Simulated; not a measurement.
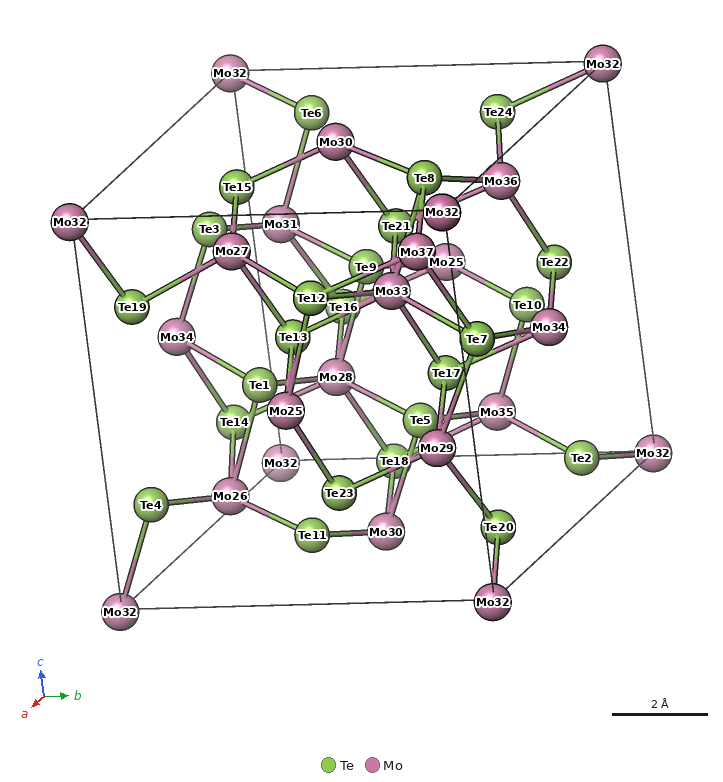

*The starting structure (ball-and-stick view of the cell of the calculation, seen slightly off an axis; atoms are numbered from 1 in the order of the input). An atom can appear more than once, as a periodic image.*

Near neighbours in the periodic cell (some may lie outside the picture): Te has 3 Mo at 2.69 to 2.74 Å; Te has 4 Mo at 2.75 to 2.84 Å; Mo has 6 Te at 2.69 to 2.84 Å.

# Mo13Te24: geometry relaxation (part 1 of 4)

Mo13Te24 (defect cell, 37 atoms in the cell), computed with DFT PBE+D3(BJ), scalar-relativistic, plane waves, PAW, spin-polarised.

The structure derives from a Materials Project entry. It belongs to a series of runs on one base structure; here: Mo interstitial, charge +0, atoms relaxed at the host's cell, started again with a moment of 2 μB. Figures and captions count atoms from 1; the log counts them from 0 in places.

The input
```yaml
crystal:
  lattice:
    - [-6.9904608496, 0.0, -7.6244023615]
    - [3.4952304248, 6.0539166799, -7.6244023615]
    - [3.4952304248, -6.0539166799, -7.6244023615]
  atoms:
    - { symbol: Te, position: [0.5812450183, 0.2450903644, 0.4098342424] }
    - { symbol: Te, position: [0.2348569382, 0.914625371, 0.0737261534] }
    - { symbol: Te, position: [0.413947221, 0.0842671985, 0.7490581067] }
    - { symbol: Te, position: [0.9150706785, 0.0735131525, 0.2345045412] }
    - { symbol: Te, position: [0.4103023431, 0.5805398058, 0.2453271192] }
    - { symbol: Te, position: [0.0741420232, 0.2343296019, 0.9146918116] }
    - { symbol: Te, position: [0.757072611, 0.9273543883, 0.5780750872] }
    - { symbol: Te, position: [0.5785437247, 0.7563456662, 0.9276261758] }
    - { symbol: Te, position: [0.2455450279, 0.4096688489, 0.5809077949] }
    - { symbol: Te, position: [0.0846787768, 0.7488000802, 0.4138306085] }
    - { symbol: Te, position: [0.7491920009, 0.4137658567, 0.0844060021] }
    - { symbol: Te, position: [0.9278625611, 0.5781074789, 0.7564791162] }
    - { symbol: Te, position: [0.7524541656, 0.4323181095, 0.5932612908] }
    - { symbol: Te, position: [0.4220560493, 0.0857652576, 0.2570620142] }
    - { symbol: Te, position: [0.5828510767, 0.2529546822, 0.9178633489] }
    - { symbol: Te, position: [0.086356243, 0.256822659, 0.4215557855] }
    - { symbol: Te, position: [0.5934826499, 0.7519628398, 0.4325053084] }
    - { symbol: Te, position: [0.2572787271, 0.4214130726, 0.0861462148] }
    - { symbol: Te, position: [0.9105430575, 0.0885521031, 0.7395293205] }
    - { symbol: Te, position: [0.7398894269, 0.9102450434, 0.0885459995] }
    - { symbol: Te, position: [0.4328398578, 0.5930369779, 0.7520867378] }
    - { symbol: Te, position: [0.2535970945, 0.9177080563, 0.5824732883] }
    - { symbol: Te, position: [0.9184161817, 0.5823520483, 0.2529357563] }
    - { symbol: Te, position: [0.0889214492, 0.7392515937, 0.9104138723] }
    - { symbol: Mo, position: [-0.0003265339, 0.5072551734, 0.4970234581] }
    - { symbol: Mo, position: [0.6679478791, 0.1696310609, 0.1593757235] }
    - { symbol: Mo, position: [0.8243730648, 0.3333097094, 0.8429816869] }
    - { symbol: Mo, position: [0.3337631271, 0.3332352444, 0.3334785554] }
    - { symbol: Mo, position: [0.8431936516, 0.823763792, 0.3334023044] }
    - { symbol: Mo, position: [0.5076963839, 0.4968919443, -0.0006812663] }
    - { symbol: Mo, position: [0.1700370823, 0.1592611786, 0.6675039492] }
    - { symbol: Mo, position: [-0.0095285369, -0.0101052447, -0.009845255] }
    - { symbol: Mo, position: [0.6772336576, 0.6766886695, 0.6768939181] }
    - { symbol: Mo, position: [0.4975307508, -0.0008668563, 0.5075485721] }
    - { symbol: Mo, position: [0.1599197336, 0.6674224298, 0.1698224927] }
    - { symbol: Mo, position: [0.3337810692, 0.8427354864, 0.8239945298] }
    - { symbol: Mo, position: [0.8337308614, 0.8330597556, 0.8334266994], spin: 2.0 }
  host:
    lattice:
      - [3.4952304248, 0.0, 0.0]
      - [-1.7476152124, 3.0269583399, 0.0]
      - [0.0, 0.0, 7.6244023615]
    atoms:
      - { symbol: Te, position: [0.3333333333, 0.6666666667, 0.7614150794] }
      - { symbol: Te, position: [0.3333333333, 0.6666666667, 0.2385849206] }
      - { symbol: Mo, position: [0.0, 0.0, 0.0] }
basis:
  ecutwfc: 420
  xc_grid: 2
kpoints:
  mp_grid: { grid: [2, 2, 2], shift: [0.5, 0.5, 0.5] }
hamiltonian:
  xc: pbe
  dispersion: d3bj
scf:
  occupations: { method: gaussian, width: 0.01 }
output:
  forces: true
  stress: false
  eigenvalues: true
  populations: true
  charged_corrections:
    defect_position: [0.83333333, 0.83333333, 0.83333333]
    epsilon: [[19.8801, 0.0, 0.0], [0.0, 19.8801, 0.0], [0.0, 0.0, 6.5735]]
  write_density: true
  write_potential: true
  elf: true
  volumetric_format: npy
magnetization:
  spin_polarized: true
relax:
  adjacent_minimum: "off"
  f_tol: 0.025
  max_steps: 45
```

Launched with:
```bash
dft run input.yaml --threads 4 --pin off --max-ram 10240MiB --backend cpu --events-out ev --progress --plain --runs-dir out
```

What the program printed
```
Engine: dft, x86_64-unknown-linux-gnu
Pseudopotentials: kind: paw
Pseudopotential: Te, paw, valence charge 16, recommended cutoff 420 eV (normal), Te.paw
Pseudopotential: Mo, paw, valence charge 14, recommended cutoff 420 eV (normal), Mo.paw
Functional definition: PBE
  parameter kappa = 0.804
  parameter beta = 0.06672455060314922
  exchange = pbe_x(kappa = kappa, mu = beta*pi^2/3)
  correlation = pbe_c(beta = beta)
Crystal: 37 atoms, lattice volume = 967.987 Å³
Basis set: ecut = 420 eV, 18919 PW (Γ), exchange–correlation on 144×144×144 points (8 copies of the dense FFT grid, shifted against one another)
Bands: 341, of which v1, the nominal top of the filled ones, is band 283 counted from 1 (282 counted from 0)
Symmetry: 1 space group operations
Space group: P1 (ITA 1), of the structure as read, at distance tolerance 9.9e-5 Å
Magnetic group: BNS 1.1 (UNI 1), of the structure as read, at distance tolerance 9.9e-5 Å
k-points: 4 of 8 (time reversal used)
Non-local potential: Te, projectors of the file, l = 0: 2, l = 1: 2, l = 2: 2, l = 3: 2
Non-local potential: Mo, projectors of the file, l = 0: 3, l = 1: 2, l = 2: 2, l = 3: 1
PAW form: soft (Blöchl's): semilocal exchange-correlation on the pseudo side does not see the compensation charge
PAW one-centre angular grid: Te, 590 points (default); XC on 64 Gauss nodes
PAW one-centre angular grid: Mo, 590 points (default); XC on 64 Gauss nodes
Initial density: superposition of atomic densities (chi_scale 0.1, normalization cell)
Starting moments: Σ|m| = 2 μB on 1 of 37 sites
Initial wavefunctions: pseudopotential atomic-orbital guess
Functional: x = pbe(κ = 0.804, μ = 0.2195149727645171), c = pbe(β = 0.06672455060314922)
SCF iter   1: F=—  HF=-231978.709494 eV  |F-HF|=—  |Δ(HF+E_count)|=         —  Δρ=2.45e-2 (↑2.45e-2 ↓2.31e-2)  dr2=2.92e1  dr2_m=6.67e-2  M=0.901 μB ∫|m|=2.240 μB  β_m=0.30  ethr=3.10e-3  ⟨swp⟩=6.0  Hψ=9855  notcnv=0
Mixer restart at iter 1: flushing history
preconditioner: auto → Resta (q_TF=auto, 2.495 Å⁻¹)  ε∞=6.8  [insulator: Δε(μ)=0.060 eV  Ē_g=7.386 eV  σ=0.010 eV  W_gap=0.60  n_scr=258 (ndim 8)  ℏωp=17.8 eV  f_vac=0.072  D(μ)=75.86/eV (n_scr^D=878)  ε∞_Penn≈6.8]
spin=Collinear: Resta preconditioning applied to the charge; magnetization (m = ρ↑ − ρ↓) channel mixes plain (no charge-response kernel on spin).
SCF iter   2: F=—  HF=-231973.834549 eV  |F-HF|=—  |Δ(HF+E_count)|=    4.87e0  Δρ=1.36e-2 (↑1.36e-2 ↓1.25e-2)  dr2=1.10e1  dr2_m=4.35e-2  M=0.768 μB ∫|m|=2.265 μB  β_m=0.42  ethr=3.10e-3  ⟨swp⟩=2.0  Hψ=3421  notcnv=0  defer=419
preconditioner: auto → Kerker (q_TF=auto, 2.495 Å⁻¹)  [metal: Δε(μ)=0.012 eV  Ē_g=7.190 eV  σ=0.010 eV  W_gap=0.45  n_scr=258 (ndim 8)  ℏωp=17.8 eV  f_vac=0.074  D(μ)=75.49/eV (n_scr^D=878)]
spin=Collinear: Kerker preconditioning applied to the charge; magnetization (m = ρ↑ − ρ↓) channel mixes plain (no charge-response kernel on spin).
SCF iter   3: F=—  HF=-231972.320569 eV  |F-HF|=—  |Δ(HF+E_count)|=    1.51e0  Δρ=8.00e-3 (↑8.00e-3 ↓7.33e-3)  dr2=6.83e0  dr2_m=3.26e-2  M=0.174 μB ∫|m|=2.412 μB  β_m=0.71  ethr=1.94e-3  ⟨swp⟩=2.0  Hψ=2786  notcnv=0  defer=419
SCF iter   4: F=—  HF=-231971.495830 eV  |F-HF|=—  |Δ(HF+E_count)|=   8.25e-1  Δρ=4.88e-3 (↑4.70e-3 ↓4.88e-3)  dr2=3.13e0  dr2_m=1.07e-2  M=0.000 μB ∫|m|=2.026 μB  β_m=0.61  ethr=1.21e-3  ⟨swp⟩=2.4  Hψ=3289  notcnv=0  defer=408
SCF iter   5: F=—  HF=-231971.197762 eV  |F-HF|=—  |Δ(HF+E_count)|=   2.98e-1  Δρ=2.08e-3 (↑1.97e-3 ↓2.08e-3)  dr2=5.52e-1  dr2_m=1.19e-2  M=0.000 μB ∫|m|=1.777 μB  β_m=0.70  ethr=5.53e-4  ⟨swp⟩=2.0  Hψ=2841  notcnv=0  defer=408
SCF iter   6: F=—  HF=-231971.169892 eV  |F-HF|=—  |Δ(HF+E_count)|=   2.79e-2  Δρ=1.52e-3 (↑1.52e-3 ↓1.23e-3)  dr2=2.63e-1  dr2_m=3.78e-3  M=0.000 μB ∫|m|=1.466 μB  β_m=0.78  ethr=9.76e-5  ⟨swp⟩=2.0  Hψ=3024  notcnv=0  defer=408
SCF iter   7: F=—  HF=-231971.209871 eV  |F-HF|=—  |Δ(HF+E_count)|=         —  Δρ=2.29e-3 (↑2.29e-3 ↓1.84e-3)  dr2=2.89e-1  dr2_m=1.90e-2  M=0.000 μB ∫|m|=0.881 μB  β_m=0.78  ethr=4.65e-5  ⟨swp⟩=2.6  Hψ=3690  notcnv=0  defer=408
SCF iter   8: F=—  HF=-231971.204282 eV  |F-HF|=—  |Δ(HF+E_count)|=   5.59e-3  Δρ=1.20e-3 (↑1.06e-3 ↓1.20e-3)  dr2=7.83e-2  dr2_m=4.76e-3  M=0.000 μB ∫|m|=0.519 μB  β_m=0.80  ethr=4.65e-5  ⟨swp⟩=3.5  Hψ=4367  notcnv=0  defer=408
preconditioner: auto → Resta (q_TF=auto, 2.495 Å⁻¹)  ε∞=7.3  [insulator: Δε(μ)=0.302 eV  Ē_g=7.062 eV  σ=0.010 eV  W_gap=1.00  n_scr=258 (ndim 8)  ℏωp=17.8 eV  f_vac=0.087  D(μ)=0.00/eV (n_scr^D=0)  ε∞_Penn≈7.3]
spin=Collinear: Resta preconditioning applied to the charge; magnetization (m = ρ↑ − ρ↓) channel mixes plain (no charge-response kernel on spin).
SCF iter   9: F=—  HF=-231971.208766 eV  |F-HF|=—  |Δ(HF+E_count)|=   4.48e-3  Δρ=1.06e-3 (↑9.49e-4 ↓1.06e-3)  dr2=8.35e-2  dr2_m=2.68e-3  M=0.000 μB ∫|m|=0.398 μB  β_m=0.71  ethr=1.38e-5  ⟨swp⟩=2.8  Hψ=3630  notcnv=0  defer=423
SCF iter  10: F=—  HF=-231971.211998 eV  |F-HF|=—  |Δ(HF+E_count)|=   3.23e-3  Δρ=8.26e-4 (↑7.66e-4 ↓8.26e-4)  dr2=6.31e-2  dr2_m=1.37e-3  M=0.000 μB ∫|m|=0.275 μB  β_m=0.55  ethr=1.38e-5  ⟨swp⟩=2.8  Hψ=3378  notcnv=0  defer=421
SCF iter  11: F=—  HF=-231971.209013 eV  |F-HF|=—  |Δ(HF+E_count)|=   2.99e-3  Δρ=2.97e-4 (↑1.98e-4 ↓2.97e-4)  dr2=1.31e-3  dr2_m=4.08e-4  M=0.000 μB ∫|m|=0.167 μB  β_m=0.76  ethr=1.11e-5  ⟨swp⟩=2.1  Hψ=2791  notcnv=0  defer=421
SCF iter  12: F=—  HF=-231971.210110 eV  |F-HF|=—  |Δ(HF+E_count)|=   1.10e-3  Δρ=1.41e-4 (↑1.26e-4 ↓1.41e-4)  dr2=1.25e-3  dr2_m=7.24e-5  M=0.000 μB ∫|m|=0.076 μB  β_m=0.71  ethr=2.32e-7  ⟨swp⟩=2.5  Hψ=4955  notcnv=0  defer=421
SCF iter  13: F=—  HF=-231971.210081 eV  |F-HF|=—  |Δ(HF+E_count)|=   2.90e-5  Δρ=9.26e-5 (↑9.26e-5 ↓5.80e-5)  dr2=3.07e-4  dr2_m=2.66e-5  M=0.000 μB ∫|m|=0.047 μB  β_m=0.74  ethr=2.20e-7  ⟨swp⟩=2.0  Hψ=3655  notcnv=0  defer=421
SCF iter  14: F=—  HF=-231971.210129 eV  |F-HF|=—  |Δ(HF+E_count)|=   4.80e-5  Δρ=5.86e-5 (↑5.86e-5 ↓3.48e-5)  dr2=1.23e-4  dr2_m=1.06e-5  M=0.000 μB ∫|m|=0.029 μB  β_m=0.80  ethr=5.42e-8  ⟨swp⟩=2.0  Hψ=4896  notcnv=0  defer=421
SCF iter  15: F=—  HF=-231971.210187 eV  |F-HF|=—  |Δ(HF+E_count)|=   5.78e-5  Δρ=8.41e-5 (↑7.05e-5 ↓8.41e-5)  dr2=6.71e-4  dr2_m=3.27e-6  M=0.000 μB ∫|m|=0.016 μB  β_m=0.55  ethr=2.17e-8  ⟨swp⟩=2.0  Hψ=4988  notcnv=0  defer=421  recentre
SCF iter  16: F=—  HF=-231971.210142 eV  |F-HF|=—  |Δ(HF+E_count)|=   4.47e-5  Δρ=1.86e-5 (↑1.86e-5 ↓1.56e-5)  dr2=2.31e-5  dr2_m=7.38e-7  M=0.000 μB ∫|m|=0.007 μB  β_m=0.55  ethr=2.17e-8  ⟨swp⟩=2.0  Hψ=4456  notcnv=0  defer=421
SCF iter  17: F=—  HF=-231971.210144 eV  |F-HF|=—  |Δ(HF+E_count)|=   1.74e-6  Δρ=1.23e-5 (↑8.77e-6 ↓1.23e-5)  dr2=7.59e-6  dr2_m=2.33e-7  M=0.000 μB ∫|m|=0.004 μB  β_m=0.62  ethr=4.08e-9  ⟨swp⟩=2.0  Hψ=3640  notcnv=0  defer=421
SCF iter  18: F=—  HF=-231971.210147 eV  |F-HF|=—  |Δ(HF+E_count)|=   3.19e-6  Δρ=8.79e-6 (↑7.69e-6 ↓8.79e-6)  dr2=6.51e-6  dr2_m=7.74e-8  M=0.000 μB ∫|m|=0.002 μB  β_m=0.61  ethr=1.34e-9  ⟨swp⟩=2.0  Hψ=4268  notcnv=0  defer=421
SCF iter  19: F=-231971.210142 eV  HF=-231971.210149 eV  |F-HF|=7.12e-6  |Δ(HF+E_count)|=   1.75e-6  Δρ=8.75e-6 (↑8.75e-6 ↓7.20e-6)  dr2=8.20e-6  dr2_m=1.18e-8  M=0.000 μB ∫|m|=0.001 μB  ethr=1.15e-9  ⟨swp⟩=15.5  Hψ=23712  notcnv=0
WARN: the starting moments were not kept: the SCF closed with an absolute magnetisation of 1.4e-3 μB, where they sum to 2 μB in size (1 site). That is at most 0.1 of that sum. Measured as dr2_m measures the in/out step, that magnetisation stands 8.7e-8 eV from none, at or under the dr2_threshold of 1.6e-5 eV: it is no larger than a step whose dr2_m would equal this threshold. The system may hold no moment; this SCF shows only that its start led to no more than that. To try another start: raise the starting moments (crystal.atoms[].spin, magnetization.per_species, magnetization.initial_magnetization, or on a non-collinear deck that types none of these the spinor_matrix: blocks that start its atoms; where the total moment is fixed, keep their sum and leave initial_magnetization as it is; typed ones take the place of any that the run laid by itself, positive ones on a crystal's lanthanoids without a Hubbard term where scf.initial_density.shell_occupations: [] is typed) or, if the notice of its spin-set hold's release reads "site moments contracting" or "site moments show no strong build", lengthen the hold (scf.mixing.spin_hold: { on: { confirm: 4 } }). Each may lead to a state that holds a moment. A second SCF, from the converged charge density, with the starting moments and any scf.initial_density.shell_occupations laid on it anew, would have followed, and was not run: the deck does not ask for one (magnetization.retry_lost_moments is false, the default). To let it run, set magnetization.retry_lost_moments: true and run the deck again, where that key's refused combinations let it; where memory then withholds it, that run's warning says so.
WARN: dispersion: an atom stands within reach of a switch of its C6 between two reference coordination numbers of its element: through that C6 alone, e_disp changes by 0.025 eV or more while the distances to its neighbours run over a stretch of 0.05 Å that contains this geometry (sites counted from 0 in the run's list of atoms or, in a supercell that it derives, in that cell's: here a list of 37) — site 36 (Mo): coordination number 6.295 (about 6.11 to 6.48 with every neighbour 0.05 Å farther or nearer), switch near 6.499 between the references 1.942 (weight 1.00) and 11.056 (weight 0.00), e_disp changing by some 0.05 eV. This is how the published method behaves, and the energy and the forces stay consistent. Where you compare this geometry's total energy with another's, compare their components.e_disp too, and, where the geometries are yours to choose, keep both on one side of the switch, which a site's coordination number tells: a relaxation that ends in reach of it can search the other side under relax.adjacent_minimum: search, except where no move that the cell, the constraints and the symmetry allow carries the atom there
SCF 1 converged in 19 iterations: F = -231971.210142 eV  dr2 = 8.20e-6
  greatest PAW one-centre occupation: 0.998 electrons in one spin orbital (limit 2), on the Mo atom at site 27 (counted from 0), in its partial waves of l = 0
relax step   1: F+E_penalty+E_count = -231971.21014196 eV  Δ(F+E_penalty+E_count) = +0.000e0 eV  max|allowed force component| = 2.354e-2 eV/Å  Δτ_max = 0.0000 Å  (19 SCF iters, dr2 threshold 1.56e-5 eV, accepted)
Initial density: handed on by an earlier stage of this run
Starting moments: Σ|m| = 2 μB on 1 of 37 sites; this step starts from the density that it was given
Initial wavefunctions: those handed on with the density
iter 1 solved again at ethr=2.84e-10 eV; its pass at ethr=3.10e-3 eV (dr2=1.61e-6 eV) is discarded
SCF iter   1: F=—  HF=-231971.210149 eV  |F-HF|=—  |Δ(HF+E_count)|=         —  Δρ=4.50e-6 (↑4.50e-6 ↓3.72e-6)  dr2=1.60e-6  dr2_m=1.85e-8  M=0.000 μB ∫|m|=0.001 μB  β_m=0.65  ethr=2.84e-10  ⟨swp⟩=1.0  Hψ=6355  notcnv=0
preconditioner: auto → Resta (q_TF=auto, 2.495 Å⁻¹)  ε∞=7.4  [insulator: Δε(μ)=0.357 eV  Ē_g=7.049 eV  σ=0.010 eV  W_gap=1.00  n_scr=258 (ndim 8)  ℏωp=17.8 eV  f_vac=0.089  D(μ)=0.00/eV (n_scr^D=0)  ε∞_Penn≈7.4]
spin=Collinear: Resta preconditioning applied to the charge; magnetization (m = ρ↑ − ρ↓) channel mixes plain (no charge-response kernel on spin).
SCF iter   2: F=—  HF=-231971.210149 eV  |F-HF|=—  |Δ(HF+E_count)|=   6.22e-7  Δρ=7.02e-6 (↑6.38e-6 ↓7.02e-6)  dr2=5.07e-6  dr2_m=1.04e-8  M=0.000 μB ∫|m|=0.001 μB  β_m=0.30  ethr=2.83e-10  ⟨swp⟩=2.0  Hψ=4904  notcnv=0
SCF iter   3: F=—  HF=-231971.210149 eV  |F-HF|=—  |Δ(HF+E_count)|=   4.31e-7  Δρ=2.02e-6 (↑2.02e-6 ↓1.70e-6)  dr2=1.65e-7  dr2_m=1.18e-8  M=0.000 μB ∫|m|=0.001 μB  β_m=0.65  ethr=2.83e-10  ⟨swp⟩=2.0  Hψ=3768  notcnv=0
SCF iter   4: F=—  HF=-231971.210149 eV  |F-HF|=—  |Δ(HF+E_count)|=   4.34e-7  Δρ=1.42e-6 (↑1.42e-6 ↓9.68e-7)  dr2=1.49e-7  dr2_m=3.13e-9  M=0.000 μB ∫|m|=0.001 μB  β_m=0.82  ethr=2.92e-11  ⟨swp⟩=2.0  Hψ=4896  notcnv=0
SCF iter   5: F=—  HF=-231971.210149 eV  |F-HF|=—  |Δ(HF+E_count)|=   7.83e-8  Δρ=1.76e-6 (↑1.75e-6 ↓1.76e-6)  dr2=3.58e-7  dr2_m=1.20e-9  M=0.000 μB ∫|m|=0.000 μB  β_m=0.71  ethr=2.63e-11  ⟨swp⟩=2.0  Hψ=4268  notcnv=0  recentre
SCF iter   6: F=—  HF=-231971.210149 eV  |F-HF|=—  |Δ(HF+E_count)|=   2.87e-8  Δρ=9.57e-7 (↑9.57e-7 ↓9.21e-7)  dr2=9.29e-8  dr2_m=2.63e-10  M=0.000 μB ∫|m|=0.000 μB  β_m=0.55  ethr=2.63e-11  ⟨swp⟩=2.0  Hψ=3640  notcnv=0
SCF iter   7: F=—  HF=-231971.210149 eV  |F-HF|=—  |Δ(HF+E_count)|=   9.34e-9  Δρ=3.83e-7 (↑2.16e-7 ↓3.83e-7)  dr2=7.36e-9  dr2_m=1.74e-10  M=0.000 μB ∫|m|=0.000 μB  β_m=0.74  ethr=1.64e-11  ⟨swp⟩=2.0  Hψ=2850  notcnv=0
SCF iter   8: F=—  HF=-231971.210149 eV  |F-HF|=—  |Δ(HF+E_count)|=   1.28e-8  Δρ=3.60e-7 (↑2.23e-7 ↓3.60e-7)  dr2=9.28e-9  dr2_m=1.17e-10  M=0.000 μB ∫|m|=0.000 μB  β_m=0.74  ethr=1.30e-12  ⟨swp⟩=2.0  Hψ=4896  notcnv=0
SCF iter   9: F=—  HF=-231971.210149 eV  |F-HF|=—  |Δ(HF+E_count)|=   3.87e-9  Δρ=2.75e-7 (↑2.04e-7 ↓2.75e-7)  dr2=5.94e-9  dr2_m=9.21e-11  M=0.000 μB ∫|m|=0.000 μB  β_m=0.71  ethr=1.30e-12  ⟨swp⟩=2.0  Hψ=3640  notcnv=0
SCF iter  10: F=-231971.210149 eV  HF=-231971.210149 eV  |F-HF|=3.41e-9  |Δ(HF+E_count)|=   3.06e-9  Δρ=1.84e-7 (↑1.26e-7 ↓1.84e-7)  dr2=3.57e-9  dr2_m=1.57e-11  M=0.000 μB ∫|m|=0.000 μB  ethr=1.05e-12  ⟨swp⟩=6.0  Hψ=14363  notcnv=0
the starting moments were not kept: the SCF closed with an absolute magnetisation of 6.1e-5 μB, where they sum to 2 μB in size (1 site). That is at most 0.1 of that sum. Measured as dr2_m measures the in/out step, that magnetisation stands 2.7e-10 eV from none, at or under the dr2_threshold of 1.0e-7 eV: it is no larger than a step whose dr2_m would equal this threshold.
WARN: dispersion: an atom stands within reach of a switch of its C6 between two reference coordination numbers of its element: through that C6 alone, e_disp changes by 0.025 eV or more while the distances to its neighbours run over a stretch of 0.05 Å that contains this geometry (sites counted from 0 in the run's list of atoms or, in a supercell that it derives, in that cell's: here a list of 37) — site 36 (Mo): coordination number 6.295 (about 6.11 to 6.48 with every neighbour 0.05 Å farther or nearer), switch near 6.499 between the references 1.942 (weight 1.00) and 11.056 (weight 0.00), e_disp changing by some 0.05 eV. This is how the published method behaves, and the energy and the forces stay consistent. Where you compare this geometry's total energy with another's, compare their components.e_disp too, and, where the geometries are yours to choose, keep both on one side of the switch, which a site's coordination number tells: a relaxation that ends in reach of it can search the other side under relax.adjacent_minimum: search, except where no move that the cell, the constraints and the symmetry allow carries the atom there
SCF 2 converged in 10 iterations: F = -231971.210149 eV  dr2 = 3.57e-9
relax step   2: F+E_penalty+E_count = -231971.21014925 eV  Δ(F+E_penalty+E_count) = -7.286e-6 eV  max|allowed force component| = 2.376e-2 eV/Å  Δτ_max = 0.0000 Å  (10 SCF iters, accepted)
```

Timing: the PBE+D3(BJ) relaxation behind this (37 atoms in its input) took 3.5 min on 4 threads of Intel Xeon 6975P-C (Granite Rapids), with a peak memory of 6.3 GiB. The machine was shared, and the program was a development build.
